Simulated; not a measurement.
# Which axis? Three views of ZnGeAs₂

ZnGeAs₂ in the tetragonal space group I4̄2d, a = 5.749 Å and c = 11.359 Å. The picture shows the structure after relaxing cell and atoms with PBE.

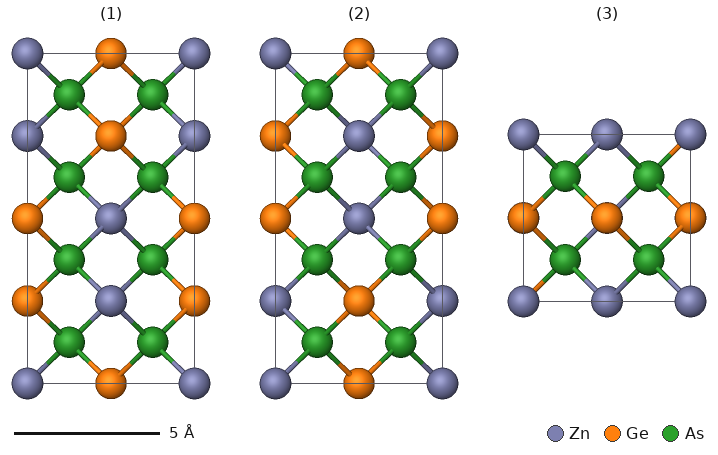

**Which panel looks down c?** Panel (3). Down c the outline of a tetragonal cell is a square, 5.75 Å on a side. The other two show rectangles of 5.75 by 11.36 Å.

Atoms that lie behind one another merge in such a view: the 31 balls drawn show at 23 places down a, 23 places down b and 13 places down c.

Cost of the run (cell relaxation, PBE, ZnGeAs2, 8 atoms, k-mesh 8×8×8, cutoff 420 eV): 85 s of wall time on 4 threads of Arm Neoverse V2, shared host.
